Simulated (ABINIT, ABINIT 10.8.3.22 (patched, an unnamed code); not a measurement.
## CaS (Oldhamite): G0W0 with ABINIT, start to end

Wanted: ground state, empty states, screening and self-energy for CaS (Oldhamite).

Calculated with ABINIT 10.8.3.22 (patched build); LDA and many-body steps on it, plane waves.

The database entry behind the starting cell differs from later determinations by our own check (0.1 to 0.3 % short, probably kX units), so it need not match the best structure at ambient conditions.

### 1. Starting point

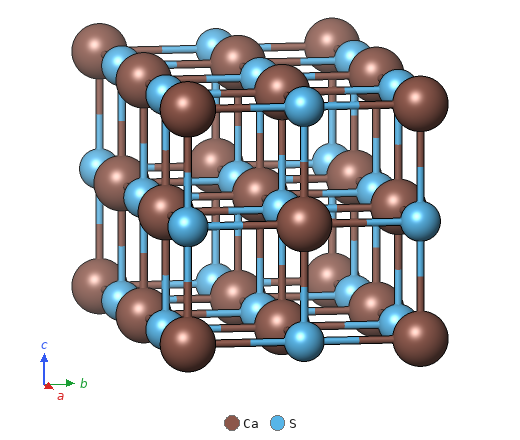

Start, viewed slightly off an axis; calcium brown, sulfur blue. 2×1×1 cells are drawn. This picture shows the conventional cell, with its axes. Some periodic images of atoms are drawn too.

The cell and positions come from the Crystallography Open Database and are kept as given unless a step says otherwise.

### 2. Ground state

This step: ABINIT 10.8.3.22 (patched build); DFT, LDA, plane waves, norm-conserving pseudopotentials.

The ground-state density comes first.

Input file run.abi:

```
acell 3*1.0 Angstrom
rprim 
  -0.000000000000 2.843000000000 2.843000000000
  2.843000000000 -0.000000000000 2.843000000000
  2.843000000000 2.843000000000 -0.000000000000
ntypat 2
znucl 20 16
natom 2
typat 1 2
xred 
  0.000000000000 0.000000000000 0.000000000000
  0.500000000000 0.500000000000 0.500000000000
pp_dirpath "pseudos"
pseudos "Ca.upf, S.upf"
ecut 30
ngkpt 6 6 6
nshiftk 1
shiftk 0 0 0
kptopt 1
chksymbreak 0
nband 13
occopt 1
tolvrs 1e-10
nstep 60
prtwf 0
optforces 0
optstress 0
indata_prefix "in"
outdata_prefix "out"
tmpdata_prefix "tmp"
```

Launch:

```console
abinit run.abi > log
```

Numbers of over 12 decimals in the logs are rounded to 6 here.

What it wrote:

```text
.Version 10.8.3.22 of ABINIT. v10.8.2 released Aug 2026.

 Symmetries : space group Fm -3 m (#225); Bravais cF (face-center cubic)
================================================================================
 Values of the parameters that define the memory need of the present run
     intxc =       0    ionmov =       0      iscf =       7    lmnmax =       6
     lnmax =       6     mgfft =      40  mpssoang =       3    mqgrid =    3001
     natom =       2  nloc_mem =       1    nspden =       1   nspinor =       1
    nsppol =       1      nsym =      48    n1xccc =    2501    ntypat =       2
    occopt =       1   xclevel =       1
-    mband =          13        mffmem =           1         mkmem =          16
       mpw =        2457          nfft =       64000          nkpt =          16
================================================================================
  Rough estimation (10% accuracy) of disk space for files :
================================================================================

--------------------------------------------------------------------------------
------------- Echo of variables that govern the present computation ------------
--------------------------------------------------------------------------------
 -outvars: echo values of preprocessed input variables --------
            acell      1.8897261259E+00  1.8897261259E+00  1.8897261259E+00 Bohr

      chksymbreak           0
             ecut      3.00000000E+01 Hartree
-          fftalg         112

              ixc       -1012
              kpt      0.00000000E+00  0.00000000E+00  0.00000000E+00
                       1.66666667E-01  0.00000000E+00  0.00000000E+00
                       3.33333333E-01  0.00000000E+00  0.00000000E+00
                       5.00000000E-01  0.00000000E+00  0.00000000E+00
                       1.66666667E-01  1.66666667E-01  0.00000000E+00
                       3.33333333E-01  1.66666667E-01  0.00000000E+00
                       5.00000000E-01  1.66666667E-01  0.00000000E+00
                      -3.33333333E-01  1.66666667E-01  0.00000000E+00
                      -1.66666667E-01  1.66666667E-01  0.00000000E+00
   [... 5 further rows ...]
                      -3.33333333E-01  3.33333333E-01  1.66666667E-01
                      -3.33333333E-01  5.00000000E-01  1.66666667E-01
         kptrlatt        6    0    0      0    6    0      0    0    6
          kptrlen      4.55871010E+01
P           mkmem          16
            natom           2
            nband          13
            ngfft          40      40      40
             nkpt          16
            nstep          60
             nsym          48
           ntypat           2
              occ      2.000000  2.000000  2.000000  2.000000  2.000000  2.000000
                       2.000000  2.000000  0.000000  0.000000  0.000000  0.000000
                       0.000000
        optforces           0
        optstress           0
            prtwf           0
            rprim     -0.0000000000E+00  2.8430000000E+00  2.8430000000E+00
[...]
spgroup         225

           tolvrs      1.00000000E-10

             xred      0.0000000000E+00  0.0000000000E+00  0.0000000000E+00
[...]
znucl       20.00000   16.00000

================================================================================

 chkinp: Checking input parameters for consistency.

================================================================================
== DATASET  1 ==================================================================
-   mpi_nproc: 1, omp_nthreads: -1 (-1 if OMP is not activated)

--- !DatasetInfo
iteration_state: {dtset: 1, }
dimensions: {natom: 2, nkpt: 16, mband: 13, nsppol: 1, nspinor: 1, nspden: 1, mpw: 2457, }
cutoff_energies: {ecut:  30.0, pawecutdg:  -1.0, }
electrons: {nelect:   1.60000000E+01, charge:   0.00000000E+00, occopt:   1.00000000E+00, tsmear:   1.00000000E-02, }

 Real(R)+Recip(G) space primitive vectors, cartesian coordinates (Bohr,Bohr^-1):
 R(1)=  0.0000000  5.3724914  5.3724914  G(1)= -0.0930667  0.0930667  0.0930667
 R(2)=  5.3724914  0.0000000  5.3724914  G(2)=  0.0930667 -0.0930667  0.0930667
 R(3)=  5.3724914  5.3724914  0.0000000  G(3)=  0.0930667  0.0930667 -0.0930667
 Unit cell volume ucvol=  3.1013957E+02 bohr^3
 Angles (23,13,12)=  6.00000000E+01  6.00000000E+01  6.00000000E+01 degrees

 getcut: wavevector=  0.0000  0.0000  0.0000  ngfft=  40  40  40
         ecut(hartree)=     30.000   => boxcut(ratio)=   2.13522

--- Pseudopotential description ------------------------------------------------
- Ca Generated using ONCVPSP code by D. R. Hamann
- 20.00000  10.00000  180309                  znucl, zion, pspdat
12 -1012 2 -1 1724                            pspcod,pspxc,lmax,lloc,mmax
     nproj     2     2     2
  pspatm : epsatm=   12.51424511
         --- l  ekb(1:nproj) -->
[...]
pspatm: atomic psp has been read  and splines computed

- S Generated using ONCVPSP code by D. R. Hamann
- 16.00000   6.00000  180309                  znucl, zion, pspdat
12 -1012 2 -1 1132                            pspcod,pspxc,lmax,lloc,mmax
     nproj     2     2     2
  pspatm : epsatm=    8.64647033
         --- l  ekb(1:nproj) -->
[...]
2   -2.858321   -0.603195
 pspatm: atomic psp has been read  and splines computed

   3.38571447E+02                                ecore*ucvol(ha*bohr**3)
--------------------------------------------------------------------------------

_setup2: Arith. and geom. avg. npw (full set) are    2435.310    2435.294

================================================================================

--- !BeginCycle
iteration_state: {dtset: 1, }
solver: {iscf: 7, nstep: 60, nline: 4, wfoptalg: 0, }
tolerances: {tolvrs: 1.00E-10, }

     iter   Etot(hartree)      deltaE(h)  residm     vres2
 ETOT  1  -49.868067122344    -4.987E+01 8.537E-02 8.932E+01
 ETOT  2  -49.894340872730    -2.627E-02 1.508E-02 2.657E+01
 ETOT  3  -49.898501082656    -4.160E-03 1.001E-02 5.031E-02
 ETOT  4  -49.898519255377    -1.817E-05 5.961E-03 3.277E-03
 ETOT  5  -49.898519763110    -5.077E-07 6.895E-03 3.087E-04
 ETOT  6  -49.898519808101    -4.499E-08 3.694E-03 6.264E-06
 ETOT  7  -49.898519809202    -1.101E-09 3.738E-03 3.015E-08
 ETOT  8  -49.898519809210    -7.724E-12 1.059E-03 1.446E-09
 ETOT  9  -49.898519809208     1.727E-12 1.830E-03 8.812E-11

 At SCF step    9       vres2   =  8.81E-11 < tolvrs=  1.00E-10 =>converged.

--- !ResultsGS
iteration_state: {dtset: 1, }
comment   : Summary of ground state results
lattice_vectors:
- [ -0.0000000,   5.3724914,   5.3724914, ]
- [  5.3724914,  -0.0000000,   5.3724914, ]
- [  5.3724914,   5.3724914,  -0.0000000, ]
lattice_lengths: [   7.59785,    7.59785,    7.59785, ]
lattice_angles: [ 60.000,  60.000,  60.000, ] # degrees, (23, 13, 12)
lattice_volume:   3.1013957E+02
convergence: {deltae:  1.727E-12, res2:  8.812E-11, residm:  1.830E-03, diffor:  0.000E+00, }
etotal    :  -4.98985198E+01
entropy   :   0.00000000E+00
fermie    :   1.47128913E-01
cartesian_stress_tensor: null
pressure_GPa: null
xred      :
- [  0.0000E+00,   0.0000E+00,   0.0000E+00, Ca]
- [  5.0000E-01,   5.0000E-01,   5.0000E-01,  S]
cartesian_forces: null
force_length_stats: {min: null, max: null, mean: null, }

 Integrated electronic density in atomic spheres:
 ------------------------------------------------
 Atom  Sphere_radius  Integrated_density
    1        2.00000          7.56558769
    2        2.00000          3.89469646
================================================================================

 ----iterations are completed or convergence reached----

 Mean square residual over all n,k,spin=   20.689E-06; max=  18.305E-04
 reduced coordinates (array xred) for    2 atoms
       0.000000000000      0.000000000000      0.000000000000
       0.500000000000      0.500000000000      0.500000000000
 rms dE/dt=  0.0000E+00; max dE/dt=  0.0000E+00; dE/dt below (all hartree)
    1       0.000000000000      0.000000000000      0.000000000000
    2       0.000000000000      0.000000000000      0.000000000000

 cartesian coordinates (angstrom) at end:
    1      0.000000     0.000000     0.000000
    2      2.843000     2.843000     2.843000
 length scales=  1.889726125908  1.889726125908  1.889726125908 bohr
              =  1.000000000000  1.000000000000  1.000000000000 angstroms
 prteigrs : about to open file out_EIG
 Fermi (or HOMO) energy (hartree) =   0.14713   Average Vxc (hartree)=  -0.36058
 Eigenvalues (hartree) for nkpt=  16  k points:
 kpt#   1, nband= 13, wtk=  0.00463, kpt=  0.0000  0.0000  0.0000 (reduced coord)
  -1.27981   -0.58954   -0.58954   -0.58954   -0.26881    0.14713    0.14713    0.14713
   0.29054    0.29281    0.29281    0.29297    0.31628
 prteigrs : prtvol=0 or 1, do not print more k-points.

--- !EnergyTerms
iteration_state     : {dtset: 1, }
comment             : Components of total free energy in Hartree
kinetic             :  1.71524608161802E+01
hartree             :  9.38005661633221E+00
xc                  : -1.04869465069096E+01
Ewald energy        : -3.51005304371926E+01
psp_core            :  1.09167446765725E+00
local_psp           : -3.66112386280914E+01
non_local_psp       :  4.67600386281576E+00
total_energy        : -4.98985198092083E+01
total_energy_eV     : -1.35780789563110E+03
band_energy         : -6.05367905458798E+00

== END DATASET(S) ==============================================================
================================================================================

 -outvars: echo values of variables after computation  --------
           etotal     -4.9898519809E+01
            nband          13
             nkpt          16
          spgroup         225
 [... the other variables as echoed above ...]

 Calculation completed.
```

Run time: 13 s. Hardware: 1 MPI rank of Arm Neoverse V2, shared host; peak memory 0.08 GiB.

Numbers from this step:

| Quantity | Value |
| --- | --- |
| total energy | -1357.8079 eV |
| gap | 2.141 eV |
| k of the valence top | 0, 0, 0 |
| k of the conduction bottom | 0.5, 0.5, 0 |
| least direct gap | 2.965 eV |

The gap is indirect, with the least direct gap 0.82 eV higher.

### 3. Bands along the symmetry lines

Levels along a band path, at the cheap level, show where the edges lie and whether the meshes to come will hold them.

Input file run.abi:

```
acell 3*1.0 Angstrom
rprim 
  -0.000000000000 2.843000000000 2.843000000000
  2.843000000000 -0.000000000000 2.843000000000
  2.843000000000 2.843000000000 -0.000000000000
ntypat 2
znucl 20 16
natom 2
typat 1 2
xred 
  0.000000000000 0.000000000000 0.000000000000
  0.500000000000 0.500000000000 0.500000000000
pp_dirpath "pseudos"
pseudos "Ca.upf, S.upf"
ecut 30
iscf -2
irdden 1
kptopt 0
nkpt 50
kpt 
  0.00000000 0.00000000 0.00000000
  0.06250000 0.00000000 0.06250000
  0.12500000 0.00000000 0.12500000
  0.18750000 0.00000000 0.18750000
  0.25000000 0.00000000 0.25000000
  0.31250000 0.00000000 0.31250000
  0.37500000 0.00000000 0.37500000
  0.43750000 0.00000000 0.43750000
  0.50000000 0.00000000 0.50000000
  0.51562500 0.03125000 0.51562500
  0.53125000 0.06250000 0.53125000
  0.54687500 0.09375000 0.54687500
  0.56250000 0.12500000 0.56250000
  0.57812500 0.15625000 0.57812500
  0.59375000 0.18750000 0.59375000
  0.60937500 0.21875000 0.60937500
  0.62500000 0.25000000 0.62500000
  0.37500000 0.37500000 0.75000000
  0.32812500 0.32812500 0.65625000
  0.28125000 0.28125000 0.56250000
  0.23437500 0.23437500 0.46875000
  0.18750000 0.18750000 0.37500000
  0.14062500 0.14062500 0.28125000
  0.09375000 0.09375000 0.18750000
  0.04687500 0.04687500 0.09375000
  0.00000000 0.00000000 0.00000000
  0.06250000 0.06250000 0.06250000
  0.12500000 0.12500000 0.12500000
  0.18750000 0.18750000 0.18750000
  0.25000000 0.25000000 0.25000000
  0.31250000 0.31250000 0.31250000
  0.37500000 0.37500000 0.37500000
  0.43750000 0.43750000 0.43750000
  0.50000000 0.50000000 0.50000000
  0.50000000 0.46875000 0.53125000
  0.50000000 0.43750000 0.56250000
  0.50000000 0.40625000 0.59375000
  0.50000000 0.37500000 0.62500000
  0.50000000 0.34375000 0.65625000
  0.50000000 0.31250000 0.68750000
  0.50000000 0.28125000 0.71875000
  0.50000000 0.25000000 0.75000000
  0.50000000 0.21875000 0.71875000
  0.50000000 0.18750000 0.68750000
  0.50000000 0.15625000 0.65625000
  0.50000000 0.12500000 0.62500000
  0.50000000 0.09375000 0.59375000
  0.50000000 0.06250000 0.56250000
  0.50000000 0.03125000 0.53125000
  0.50000000 0.00000000 0.50000000
istwfk *1
nband 15
nbdbuf 2
tolwfr 1e-08
nstep 40
prtwf 0
prtvol 0
indata_prefix "in"
outdata_prefix "out"
tmpdata_prefix "tmp"
```

Launch:

```console
abinit run.abi > log
```

What it wrote:

```text
.Version 10.8.3.22 of ABINIT. v10.8.2 released Aug 2026.

 Symmetries : space group Fm -3 m (#225); Bravais cF (face-center cubic)
[... echo of the input left out ...]
== DATASET  1 ==================================================================
-   mpi_nproc: 1, omp_nthreads: -1 (-1 if OMP is not activated)

--- !DatasetInfo
iteration_state: {dtset: 1, }
dimensions: {natom: 2, nkpt: 50, mband: 15, nsppol: 1, nspinor: 1, nspden: 1, mpw: 2468, }
cutoff_energies: {ecut:  30.0, pawecutdg:  -1.0, }
electrons: {nelect:   1.60000000E+01, charge:   0.00000000E+00, occopt:   1.00000000E+00, tsmear:   1.00000000E-02, }

 Real(R)+Recip(G) space primitive vectors, cartesian coordinates (Bohr,Bohr^-1):
 R(1)=  0.0000000  5.3724914  5.3724914  G(1)= -0.0930667  0.0930667  0.0930667
 R(2)=  5.3724914  0.0000000  5.3724914  G(2)=  0.0930667 -0.0930667  0.0930667
 R(3)=  5.3724914  5.3724914  0.0000000  G(3)=  0.0930667  0.0930667 -0.0930667
 Unit cell volume ucvol=  3.1013957E+02 bohr^3
 Angles (23,13,12)=  6.00000000E+01  6.00000000E+01  6.00000000E+01 degrees

 getcut: wavevector=  0.0000  0.0000  0.0000  ngfft=  40  40  40
         ecut(hartree)=     30.000   => boxcut(ratio)=   2.13522

--- Pseudopotential description ------------------------------------------------
- Ca Generated using ONCVPSP code by D. R. Hamann
- 20.00000  10.00000  180309                  znucl, zion, pspdat
12 -1012 2 -1 1724                            pspcod,pspxc,lmax,lloc,mmax
     nproj     2     2     2
  pspatm : epsatm=   12.51424511
         --- l  ekb(1:nproj) -->
             0   10.026170    0.975458
             1    2.942990    0.445396
             2   -3.490458   -1.115963
 pspatm: atomic psp has been read  and splines computed

- S Generated using ONCVPSP code by D. R. Hamann
- 16.00000   6.00000  180309                  znucl, zion, pspdat
12 -1012 2 -1 1132                            pspcod,pspxc,lmax,lloc,mmax
     nproj     2     2     2
  pspatm : epsatm=    8.64647033
         --- l  ekb(1:nproj) -->
[...]
pspatm: atomic psp has been read  and splines computed

--------------------------------------------------------------------------------

================================================================================
 prteigrs : about to open file out_EIG
 Non-SCF case, kpt    1 (  0.00000  0.00000  0.00000), residuals and eigenvalues=
  4.85E-09  3.24E-09  4.16E-09  8.14E-09  4.16E-09  2.50E-09  4.09E-09  4.04E-09
  5.18E-09  4.55E-09  8.31E-09  6.64E-09  3.25E-09  2.50E-09  1.81E-07
 -1.2798E+00 -5.8954E-01 -5.8954E-01 -5.8954E-01 -2.6881E-01  1.4713E-01
  1.4713E-01  1.4713E-01  2.9054E-01  2.9281E-01  2.9281E-01  2.9281E-01
[...]
Non-SCF case, kpt    2 (  0.06250  0.00000  0.06250), residuals and eigenvalues=
  6.75E-09  2.76E-09  3.79E-09  7.20E-09  7.26E-09  4.92E-09  1.58E-09  5.60E-09
[...]
8.51E-09  5.69E-09  4.54E-09  9.55E-09  5.69E-09  5.10E-09  3.25E-09  2.84E-09
  5.56E-09  6.13E-09  5.64E-09  4.69E-09  6.72E-09  7.33E-09  5.08E-05
[...]
Non-SCF case, kpt   49 (  0.50000  0.03125  0.53125), residuals and eigenvalues=
[...]
Non-SCF case, kpt   50 (  0.50000  0.00000  0.50000), residuals and eigenvalues=
[...]
-1.2792E+00 -5.9439E-01 -5.9146E-01 -5.9146E-01 -2.4523E-01  6.1563E-02
  1.1685E-01  1.1685E-01  2.2581E-01  3.4794E-01  3.5946E-01  3.9082E-01
[...]
--- !ResultsGS
iteration_state: {dtset: 1, }
comment   : Summary of ground state results
lattice_vectors:
- [ -0.0000000,   5.3724914,   5.3724914, ]
- [  5.3724914,  -0.0000000,   5.3724914, ]
- [  5.3724914,   5.3724914,  -0.0000000, ]
lattice_lengths: [   7.59785,    7.59785,    7.59785, ]
lattice_angles: [ 60.000,  60.000,  60.000, ] # degrees, (23, 13, 12)
lattice_volume:   3.1013957E+02
convergence: {deltae:  0.000E+00, res2:  0.000E+00, residm:  9.969E-09, diffor:  0.000E+00, }
etotal    :  -4.98985198E+01
entropy   :   0.00000000E+00
fermie    :   1.47128913E-01
cartesian_stress_tensor: null
pressure_GPa: null
xred      :
- [  0.0000E+00,   0.0000E+00,   0.0000E+00, Ca]
- [  5.0000E-01,   5.0000E-01,   5.0000E-01,  S]
cartesian_forces: null
force_length_stats: {min: null, max: null, mean: null, }

 Integrated electronic density in atomic spheres:
 ------------------------------------------------
 Atom  Sphere_radius  Integrated_density
[...]
================================================================================

 ----iterations are completed or convergence reached----

 Mean square residual over all n,k,spin=   57.253E-10; max=  99.692E-10
 reduced coordinates (array xred) for    2 atoms
       0.000000000000      0.000000000000      0.000000000000
       0.500000000000      0.500000000000      0.500000000000

 cartesian coordinates (angstrom) at end:
    1      0.000000     0.000000     0.000000
    2      2.843000     2.843000     2.843000
 length scales=  1.889726125908  1.889726125908  1.889726125908 bohr
              =  1.000000000000  1.000000000000  1.000000000000 angstroms
 prteigrs : about to open file out_EIG
 Eigenvalues (hartree) for nkpt=  50  k points:
 kpt#   1, nband= 15, wtk=  1.00000, kpt=  0.0000  0.0000  0.0000 (reduced coord)
[...]
kpt#   2, nband= 15, wtk=  1.00000, kpt=  0.0625  0.0000  0.0625 (reduced coord)
[...]
kpt#   3, nband= 15, wtk=  1.00000, kpt=  0.1250  0.0000  0.1250 (reduced coord)
[...]
kpt#  49, nband= 15, wtk=  1.00000, kpt=  0.5000  0.0313  0.5313 (reduced coord)
  -1.27921   -0.59436   -0.59149   -0.59148   -0.24506    0.06184    0.11558    0.11562
   0.22801    0.34907    0.36152    0.38983    0.39083    0.39104    0.51933
 kpt#  50, nband= 15, wtk=  1.00000, kpt=  0.5000  0.0000  0.5000 (reduced coord)
  -1.27921   -0.59439   -0.59146   -0.59146   -0.24523    0.06156    0.11685    0.11685
   0.22581    0.34794    0.35946    0.39082    0.39082    0.39130    0.52050

== END DATASET(S) ==============================================================
================================================================================

 -outvars: echo values of variables after computation  --------
            nband          15
             nkpt          50
          spgroup         225
 [... the other variables as echoed above ...]

 Calculation completed.
```

The job ended after 29 s (1 MPI rank; peak memory 0.09 GiB).

This step gave:

```yaml
gap: 2.141 eV
k_of_the_valence_top: 0, 0, 0
k_of_the_conduction_bottom: 0.5, 0, 0.5
least_direct_gap: 2.965 eV
```

The gap is 2.141 eV, as in the run before at this level.

Electronic bands along the path, in eV, zero at the top of the highest filled band; v1 is the highest filled band, c1 the lowest empty one:

| point | v4 | v3 | v2 | v1 | c1 | c2 | c3 | c4 |
| --- | --- | --- | --- | --- | --- | --- | --- | --- |
| Γ | -11.32 | 0.00 | 0.00 | 0.00 | 3.90 | 3.96 | 3.96 | 3.96 |
| X | -10.68 | -2.33 | -0.82 | -0.82 | 2.14 | 5.46 | 5.78 | 6.63 |
| U | -10.57 | -2.09 | -1.93 | -1.05 | 3.48 | 6.14 | 6.26 | 6.27 |
| jump to K | -10.57 | -2.09 | -1.93 | -1.05 | 3.48 | 6.14 | 6.26 | 6.27 |
| Γ | -11.32 | 0.00 | 0.00 | 0.00 | 3.90 | 3.96 | 3.96 | 3.96 |
| L | -10.48 | -3.19 | -1.20 | -1.20 | 5.02 | 5.90 | 6.03 | 6.03 |
| W | -10.55 | -1.83 | -1.83 | -1.60 | 4.65 | 4.65 | 5.82 | 6.29 |
| X | -10.68 | -2.33 | -0.82 | -0.82 | 2.14 | 5.46 | 5.78 | 6.63 |

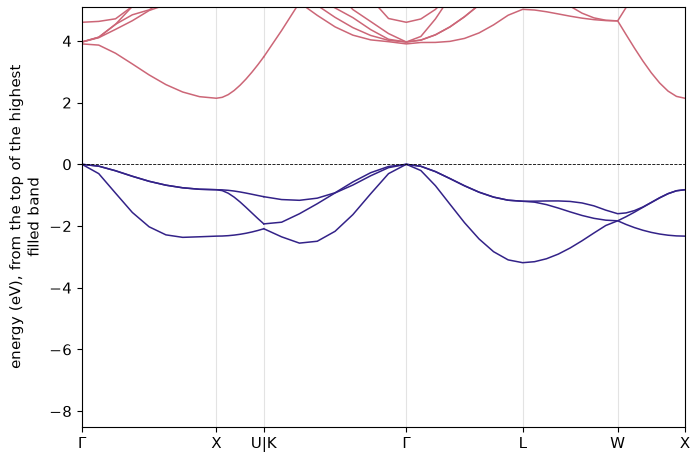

Electronic bands along the path; lines of filled and empty bands in two colours.

(Continued in part 2 of 2.)

[Paths, hosts, dates, memory and timing lines, banners, echoed tables and standing remarks are left out of the program output.]

[Logs are printed without paths, hosts, clocks, repeated set-up lines and the standing remarks that a program may print on its own settings, such as how far it seeks lower states.]

[Runs of the session that timed out or met a known fault of the program may be left out.]

[Hosts, paths, dates, database ids (printed as entryN), source tags and the programs' standing remarks are cut or masked in the printed files.]

[G0W0 gaps are taken among the corrected bands and points alone; a level outside them can change the order at an edge.]

[Where the unnamed code stands beside ABINIT at settings called matched, ABINIT's density can come from a denser mesh and the files from another edition; pairs whose starting gaps differed by over 0.03 eV were left out, so agreement reads better than it is.]
